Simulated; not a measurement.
# Tc of Pt (Fm-3m) from its phonons

Wanted: λ, ω_log and Tc of Pt (Fm-3m). The cell shown first is a relaxed one, from steps not shown here.

Method: DFT PBE, scalar-relativistic, plane waves, PAW, in the first sound run; inputs show where later runs differ.

## (1) The cell after earlier relaxation steps

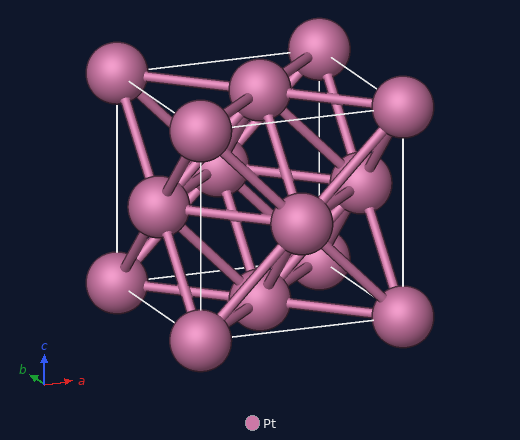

The starting structure, seen from a free direction (platinum pink). This picture shows the conventional cell, with its axes. Some periodic images of atoms are drawn too.

## (2) Coupling and resistivity: finite displacements

The run that gives the couplings also evaluates McMillan's and Allen and Dynes's formulas and, where asked, the Eliashberg equations, over a range of μ*.

input.yaml reads:

```yaml
crystal:
  lattice:
    - [0.0, 1.9854265019, 1.9854265019]
    - [1.9854265019, 0.0, 1.9854265019]
    - [1.9854265019, 1.9854265019, 0.0]
  atoms:
    - { symbol: Pt, position: [0.0, 0.0, 0.0] }
kpoints:
  mp_grid: { grid: [9, 9, 9] }
hamiltonian:
  xc: pbe
scf:
  occupations: { method: methfessel_paxton, width: 0.2 }
output:
  eigenvalues: true
phonons:
  method: fd
  supercell: [3, 3, 3]
  temperatures: { t_max: 1000, t_step: 50 }
  qpath:
    path:
      - [[0.0, 0.0, 0.0], [0.5, 0.0, 0.5], [0.625, 0.25, 0.625]]
      - [[0.375, 0.375, 0.75], [0.0, 0.0, 0.0], [0.5, 0.5, 0.5], [0.5, 0.25, 0.75], [0.5, 0.0, 0.5]]
    npoints: 10
  electrical_resistivity:
    mesh: [16, 16, 16]
    temperatures: [20.0, 50.0, 80.0, 100.0, 150.0, 200.0, 273.0, 300.0, 400.0, 500.0, 600.0, 800.0]
  superconductivity: { mesh: [16, 16, 16], eliashberg_equations: false }
```

On the command line:

```bash
$ dft run input.yaml --threads 4 --pin off --max-ram 10240MiB --backend cpu --events-out ev --progress --plain --runs-dir out
```

Numbers of over 12 decimals in the logs are rounded to 6 here.

Output:

```text
Engine: dft, aarch64-unknown-linux-gnu
Pseudopotentials: kind: paw
Pseudopotential: Pt, paw, valence charge 18, recommended cutoff 420 eV (normal), Pt.paw
Functional definition: PBE
  parameter kappa = 0.804
  parameter beta = 0.066725
  exchange = pbe_x(kappa = kappa, mu = beta*pi^2/3)
  correlation = pbe_c(beta = beta)
Crystal: 27 atoms, lattice volume = 422.625 Å³
Basis set: ecut = 420 eV, 8363 PW (Γ), exchange–correlation on 120×120×120 points (8 copies of the dense FFT grid, shifted against one another)
Bands: 351, of which v1, the nominal top of the filled ones, is band 243 counted from 1 (242 counted from 0)
Symmetry: 1296 space group operations
k-points: 4 of 27
Non-local potential: Pt, projectors of the file, l = 0: 3, l = 1: 2, l = 2: 2, l = 3: 1
PAW form: soft (Blöchl's): semilocal exchange-correlation on the pseudo side does not see the compensation charge
PAW one-centre angular grid: Pt, 590 points (default); XC on 64 Gauss nodes
Initial density: handed on by an earlier stage of this run
Initial wavefunctions: those handed on with the density
Functional: x = pbe(κ = 0.804, μ = 0.219515), c = pbe(β = 0.066725)
SCF iter   1: F=—  HF=-338122.142279 eV  |F-HF|=—  |Δ(HF+E_count)|=         —  Δρ=6.62e-8  dr2=2.01e-11  ethr=1.00e-12  ⟨swp⟩=3.0  Hψ=3334  notcnv=0
preconditioner: auto → Kerker (q_TF=auto, 2.793 Å⁻¹)  [metal: Δε(μ)=0.067 eV  Ē_g=13.749 eV  σ=0.200 eV  W_gap=0.27  n_scr=168 (ndim 8)  ℏωp=29.7 eV  f_vac=0.000  D(μ)=44.17/eV (n_scr^D=560)]
SCF iter   2: F=-338122.142279 eV  HF=-338122.142279 eV  |F-HF|=1.16e-10  |Δ(HF+E_count)|=    0.00e0  S|Δr|=    0.00e0  Δρ=3.63e-8  dr2=6.00e-12  ethr=1.00e-12  ⟨swp⟩=2.0  Hψ=2411  notcnv=0
SCF 1 converged in 2 iterations: F = -338122.142279 eV  dr2 = 6.00e-12
  greatest PAW one-centre occupation: 1.000 electrons in one spin orbital (limit 2), on the Pt atom at site 26 (counted from 0), in its partial waves of l = 0
Symmetry: 8 space group operations
k-points: 6 of 27 (time reversal used)
iter 1 solved again at ethr=5.27e-9 eV; its pass at ethr=3.10e-3 eV (dr2=2.56e-5 eV) is discarded
SCF iter   1: F=—  HF=-338122.142252 eV  |F-HF|=—  |Δ(HF+E_count)|=         —  Δρ=7.95e-5  dr2=8.19e-6  ethr=5.27e-9  ⟨swp⟩=3.0  Hψ=7614  notcnv=0  defer=7
SCF iter   2: F=—  HF=-338122.142243 eV  |F-HF|=—  |Δ(HF+E_count)|=   8.46e-6  S|Δr|=    0.00e0  Δρ=4.43e-5  dr2=2.81e-6  ethr=1.69e-9  ⟨swp⟩=1.2  Hψ=1570  notcnv=0  defer=7
SCF iter   3: F=—  HF=-338122.142243 eV  |F-HF|=—  |Δ(HF+E_count)|=   4.46e-7  S|Δr|=    0.00e0  Δρ=2.94e-6  dr2=2.31e-8  ethr=5.79e-10  ⟨swp⟩=2.0  Hψ=2511  notcnv=0  defer=7
SCF iter   4: F=—  HF=-338122.142243 eV  |F-HF|=—  |Δ(HF+E_count)|=   2.74e-9  S|Δr|=    0.00e0  Δρ=6.63e-7  dr2=1.72e-9  ethr=4.76e-12  ⟨swp⟩=2.0  Hψ=2835  notcnv=0  defer=7
SCF iter   5: F=—  HF=-338122.142243 eV  |F-HF|=—  |Δ(HF+E_count)|=  5.82e-11  S|Δr|=    0.00e0  Δρ=1.50e-7  dr2=1.56e-10  ethr=1.00e-12  ⟨swp⟩=1.0  Hψ=1569  notcnv=0  defer=7
SCF iter   6: F=—  HF=-338122.142243 eV  |F-HF|=—  |Δ(HF+E_count)|=  5.82e-11  S|Δr|=    0.00e0  Δρ=4.36e-8  dr2=1.91e-11  ethr=1.00e-12  ⟨swp⟩=1.0  Hψ=1569  notcnv=0  defer=7
SCF iter   7: F=-338122.142243 eV  HF=-338122.142243 eV  |F-HF|=0.00e0  |Δ(HF+E_count)|=    0.00e0  S|Δr|=    0.00e0  Δρ=1.51e-8  dr2=1.27e-12  ethr=1.00e-12  ⟨swp⟩=4.0  Hψ=5940  notcnv=0
SCF 2 converged in 7 iterations: F = -338122.142243 eV  dr2 = 1.27e-12
  greatest PAW one-centre occupation: 1.000 electrons in one spin orbital (limit 2), on the Pt atom at site 21 (counted from 0), in its partial waves of l = 0
Crystal: 1 atoms, lattice volume = 15.653 Å³
Basis set: ecut = 420 eV, 331 PW (Γ), exchange–correlation on 40×40×40 points (8 copies of the dense FFT grid, shifted against one another)
Bands: 13, of which v1, the nominal top of the filled ones, is band 9 counted from 1 (8 counted from 0)
Symmetry: 48 space group operations
k-points: 35 of 729
Initial density: superposition of atomic densities (neutral atoms: chi_scale 0, normalization atom), corrected by the library's trained network
Initial wavefunctions: pseudopotential atomic-orbital guess
SCF iter   1: F=—  HF=-12523.041617 eV  |F-HF|=—  |Δ(HF+E_count)|=         —  Δρ=4.04e-3  dr2=4.15e-4  ethr=1.77e-3  ⟨swp⟩=4.9  Hψ=2265  notcnv=0
preconditioner: auto → none  [metal: Δε(μ)=0.070 eV  Ē_g=13.791 eV  σ=0.200 eV  W_gap=0.28  n_scr=8 (ndim 8)  ℏωp=29.7 eV  f_vac=0.000  D(μ)=1.64/eV (n_scr^D=14)  sad-step TF]
SCF iter   2: F=—  HF=-12523.042149 eV  |F-HF|=—  |Δ(HF+E_count)|=   5.31e-4  S|Δr|=    0.00e0  Δρ=2.22e-3  dr2=1.34e-4  ethr=2.31e-6  ⟨swp⟩=2.3  Hψ=916  notcnv=0
SCF iter   3: F=—  HF=-12523.042307 eV  |F-HF|=—  |Δ(HF+E_count)|=   1.59e-4  S|Δr|=    0.00e0  Δρ=1.78e-4  dr2=3.07e-6  ethr=7.43e-7  ⟨swp⟩=2.1  Hψ=606  notcnv=0
SCF iter   4: F=—  HF=-12523.042302 eV  |F-HF|=—  |Δ(HF+E_count)|=   5.80e-6  S|Δr|=    0.00e0  Δρ=7.03e-5  dr2=2.26e-7  ethr=1.71e-8  ⟨swp⟩=2.1  Hψ=621  notcnv=0
SCF iter   5: F=—  HF=-12523.042307 eV  |F-HF|=—  |Δ(HF+E_count)|=   5.02e-6  S|Δr|=    0.00e0  Δρ=2.84e-5  dr2=8.47e-8  ethr=1.26e-9  ⟨swp⟩=2.0  Hψ=776  notcnv=0
SCF iter   6: F=—  HF=-12523.042307 eV  |F-HF|=—  |Δ(HF+E_count)|=   1.05e-8  S|Δr|=    0.00e0  Δρ=3.26e-6  dr2=8.40e-10  ethr=4.71e-10  ⟨swp⟩=2.7  Hψ=656  notcnv=0
SCF iter   7: F=-12523.042307 eV  HF=-12523.042307 eV  |F-HF|=0.00e0  |Δ(HF+E_count)|=  1.47e-10  S|Δr|=    0.00e0  Δρ=4.12e-7  dr2=7.96e-12  ethr=1.00e-12  ⟨swp⟩=3.0  Hψ=1176  notcnv=0
SCF 3 converged in 7 iterations: F = -12523.042307 eV  dr2 = 7.96e-12
  greatest PAW one-centre occupation: 1.000 electrons in one spin orbital (limit 2), on the Pt atom at site 0 (counted from 0), in its partial waves of l = 0
NSCF: frozen V_eff on 35 k-points
NSCF: frozen V_eff on 72 k-points
[...]
SCF converged after 2 iterations
Stability not checked: this state was not tested for a lower state beside it, because cold or Methfessel-Paxton smearing, or corrected tetrahedra, fill the levels in a way that the test cannot read (fill_not_monotonic; see scf.lower_state_search)
Free energy (F): -338122.142279 eV
Harris-Foulkes:  -338122.142279 eV  (|F-HF|=1.16e-10)
Internal energy: -338122.142711 eV  (E = F + TS)
E sigma→0 (E₀):  -338122.142387 eV
Entropy (-TS):   0.000432 eV (0.016 meV/atom)
Fermi energy:    22.279751 eV
--- Per-component energies (eV) ---
  E_band       = -3931.010240
  E_kinetic    = 17198.608361
  E_local      = -40777.327923  (includes V_loc(G=0)·N_el)
  E_nonlocal   = 5394.535010
  E_hartree    = 15103.355623
  E_xc         = -7063.092121
  E_vxc        = -8170.054656  (∫ρ·V_xc dr)
  E_paw        = -255255.016617  (= ΣΔE_a)
[...]
zero-point energy: 0.022486 eV/cell   skipped modes (ω ≤ 0): 3   left out of the sums: 5.08e-5 of the cell's modes: C_V's classical limit lies that fraction below 3 k_B per atom; for a crystal, a wire or a layer, F and S can be off by more, and a phonons.interpolated_qmesh denser along its periods is the remedy for the sampling
--- Electrical resistivity: potentials and phonons of a 3×3×3 supercell ---
  scattering by harmonic phonons alone, with no dipole-dipole term; scattering by other electrons, impurities, surfaces and spin disorder is left out, and so is spin–orbit coupling
  the resistivity is that of a variational response, whose dependence on the energy is improved iteratively
  at the Fermi level of each mesh (of a tensor a third of its trace):
           mesh   spin    states/(eV spin)  plasma energy (eV)         λ      λ_tr    ħω_log (meV)
       16×16×16                     1.0352              8.2866    0.5276    0.6000          10.512
          8×8×8                     0.8246              8.0116    0.4562    0.5748          11.142
          4×4×4                     1.1295              6.8916    0.1511    0.4111          11.856
  resistivity on the deck's mesh, µΩ·cm:
     T (K)       trace/3  mesh converged            xx            yy            zz    lowest order   relaxation time
     20.00     4.1714e-2              no     4.1714e-2     4.1714e-2     4.1714e-2       8.0053e-2         4.3118e-2
     50.00     8.1331e-1              no     8.1331e-1     8.1331e-1     8.1331e-1       9.9183e-1         7.7820e-1
     80.00      1.9772e0              no      1.9772e0      1.9772e0      1.9772e0        2.1940e0          1.8918e0
    100.00      2.7424e0              no      2.7424e0      2.7424e0      2.7424e0        2.9875e0          2.6295e0
    150.00      4.5619e0              no      4.5619e0      4.5619e0      4.5619e0        4.9065e0          4.3869e0
    200.00      6.2942e0              no      6.2942e0      6.2942e0      6.2942e0        6.7611e0          6.0602e0
    273.00      8.7232e0              no      8.7232e0      8.7232e0      8.7232e0        9.3970e0          8.4059e0
    300.00      9.5965e0              no      9.5965e0      9.5965e0      9.5965e0        1.0356e1          9.2494e0
    400.00      1.2726e1              no      1.2726e1      1.2726e1      1.2726e1        1.3846e1          1.2274e1
    500.00      1.5686e1              no      1.5686e1      1.5686e1      1.5686e1        1.7251e1          1.5142e1
    600.00      1.8462e1              no      1.8462e1      1.8462e1      1.8462e1        2.0568e1          1.7843e1
    800.00      2.3353e1              no      2.3353e1      2.3353e1      2.3353e1        2.6924e1          2.2657e1
  mean free path at 20 K (of a tensor a third of its trace): 1866 nm by what each carries, 928 by the Fermi surface alone
  Hall coefficient in a weak field at 20 K (a third of the trace): -2.713e-11 m³/C (as a tensor it moves by 26.4 % between the two finest meshes); by each state's relaxation time: -2.207e-11 m³/C; by a constant relaxation time: -7.142e-11 m³/C
  mean free path at 50 K (of a tensor a third of its trace): 78.2 nm by what each carries, 47.6 by the Fermi surface alone
  Hall coefficient in a weak field at 50 K (a third of the trace): -2.575e-11 m³/C (as a tensor it moves by 20.4 % between the two finest meshes); by each state's relaxation time: -2.182e-11 m³/C; by a constant relaxation time: -7.145e-11 m³/C
  mean free path at 80 K (of a tensor a third of its trace): 29.4 nm by what each carries, 19.6 by the Fermi surface alone
  Hall coefficient in a weak field at 80 K (a third of the trace): -1.894e-11 m³/C (as a tensor it moves by 41.5 % between the two finest meshes); by each state's relaxation time: (none: it, or that of a finer mesh, parts from a neighbouring mesh's by over half of the finer one's); by a constant relaxation time: -7.150e-11 m³/C
  mean free path at 100 K (of a tensor a third of its trace): 20.7 nm by what each carries, 14.1 by the Fermi surface alone
  mean free path at 150 K (of a tensor a third of its trace): 12.2 nm by what each carries, 8.49 by the Fermi surface alone
  mean free path at 200 K (of a tensor a third of its trace): 8.81 nm by what each carries, 6.15 by the Fermi surface alone
  mean free path at 273 K (of a tensor a third of its trace): 6.40 nm by what each carries, 4.44 by the Fermi surface alone
  mean free path at 300 K (of a tensor a third of its trace): 5.84 nm by what each carries, 4.03 by the Fermi surface alone
  mean free path at 400 K (of a tensor a third of its trace): 4.50 nm by what each carries, 3.04 by the Fermi surface alone
  mean free path at 500 K (of a tensor a third of its trace): 3.77 nm by what each carries, 2.47 by the Fermi surface alone
  mean free path at 600 K (of a tensor a third of its trace): 3.34 nm by what each carries, 2.10 by the Fermi surface alone
  mean free path at 800 K (of a tensor a third of its trace): 3.06 nm by what each carries, 1.66 by the Fermi surface alone
  the resistivity times a path that all electrons share, by the Fermi surface of the deck's mesh alone (a third of the trace): 3.872e-16 Ω·m²
  not converged in the mesh (λ; λ_tr; the resistivity at 20 K by 22.74 %; the resistivity at 50 K by 3.79 %; the resistivity at 80 K by 4.77 %; the resistivity at 100 K by 7.12 %; the resistivity at 150 K by 9.55 %; the resistivity at 200 K by 9.72 %; the resistivity at 273 K by 9.45 %; the resistivity at 300 K by 9.45 %; the resistivity at 400 K by 10.21 %; the resistivity at 500 K by 11.43 %; the resistivity at 600 [...]
  vibrations of 27 cells: unjudged by the run; compare a larger repeat
  the changes of the potential over all sites missed a rigid shift's by 0.00 % (the site terms' by 0.07 %)
  at the force constants' own smearing the fine mesh and the k-points of their solves give squared frequencies that differ by 13.3 % of the larger at the most, at (0, 0.3333, -0.3333)
--- Superconductivity: potentials and phonons of a 3×3×3 supercell ---
  pairing by harmonic phonons, in the closed forms alone; spin fluctuations are left out, and so is spin–orbit coupling
           mesh         λ    ħω_log (meV)  μ* declared at (meV)
       16×16×16    0.5276          10.512               12.004
          8×8×8    0.4562          11.142               12.549
          4×4×4    0.1511          11.856               12.932
  λ by the species' shares of the modes' patterns: Pt 0.5276
  transition temperature on the deck's mesh (K), isotropic and anisotropic, restricted to the Fermi surface (FSR) and over the full bandwidth (FBW), and the last with the density of states resolved in a narrower window:
        μ*   McMillan   Allen–Dynes      iso. FSR      iso. FBW    aniso. FSR    aniso. FBW  narrow window
      0.08      2.344         2.405             -             -             -             -              -
      0.10      1.820         1.862             -             -             -             -              -
      0.12      1.362         1.391             -             -             -             -              -
      0.13      1.159         1.183             -             -             -             -              -
      0.14      0.974         0.993             -             -             -             -              -
      0.16      0.659         0.671             -             -             -             -              -
      0.20      0.237         0.241             -             -             -             -              -
  not judged without the Eliashberg equations: between neighbouring meshes, the two finest first, λ moves by 13.54 % and 66.88 %
  vibrations of 27 cells: unjudged by the run; compare a larger repeat
  the changes of the potential over all sites missed a rigid shift's by 0.00 % (the site terms' by 0.07 %)
  at the force constants' own smearing the fine mesh and the k-points of their solves give squared frequencies that differ by 13.3 % of the larger at the most, at (0, 0.3333, -0.3333)
```

Wall time 81 s (4 threads of Arm Neoverse V2, shared host); peak memory 3.3 GiB.

This step gave:

```yaml
volume_per_atom: 15.65 Å³
metallic_on_mesh: yes
gap_on_the_k_mesh: 0 eV
zero_point_energy: 0.02249 eV/cell
share_of_imaginary_modes_in_the_plain_interpolation_between_solved_wavevectors: 0
highest_frequency_solved_or_plainly_interpolated: 183.5 cm⁻¹
debye_temperature_second_moment: 234 K
resistivity_at_300_k: 9.597 μΩ cm
coupling_constant_lambda: 0.5276
density_of_states_at_the_fermi_level: 1.035 states/eV a spin and cell
log_mean_phonon_energy_omega_log: 10.51 meV
transport_coupling_constant_lambda_tr: 0.6, 0.6, 0.6 (xx, yy, zz)
drude_plasma_energy: 8.287, 8.287, 8.287 eV (xx, yy, zz)
resistivity_times_mean_free_path: 3.872, 3.872, 3.872 × 10⁻¹⁶ Ω m² (xx, yy, zz)
second_moment_phonon_energy_omega: 12.00 meV
coupling_lambda_by_branch: 0.295, 0.17, 0.062 (branches by rank of frequency)
```

Transition temperatures:

| μ* | McMillan Tc (K) | Allen–Dynes Tc (K) |
| --- | --- | --- |
| 0.08 | 2.34 | 2.4 |
| 0.1 | 1.82 | 1.86 |
| 0.12 | 1.36 | 1.39 |
| 0.13 | 1.16 | 1.18 |
| 0.14 | 0.974 | 0.993 |
| 0.16 | 0.659 | 0.671 |
| 0.2 | 0.237 | 0.241 |

(Part 1 of 2 ends here.)

[Logs are printed without paths, hosts, clocks, repeated set-up lines and the standing remarks that a program may print on its own settings, such as how far it seeks lower states.]

[Hosts, paths, dates, database ids (printed as entryN), source tags and the programs' standing remarks are cut or masked in the printed files.]
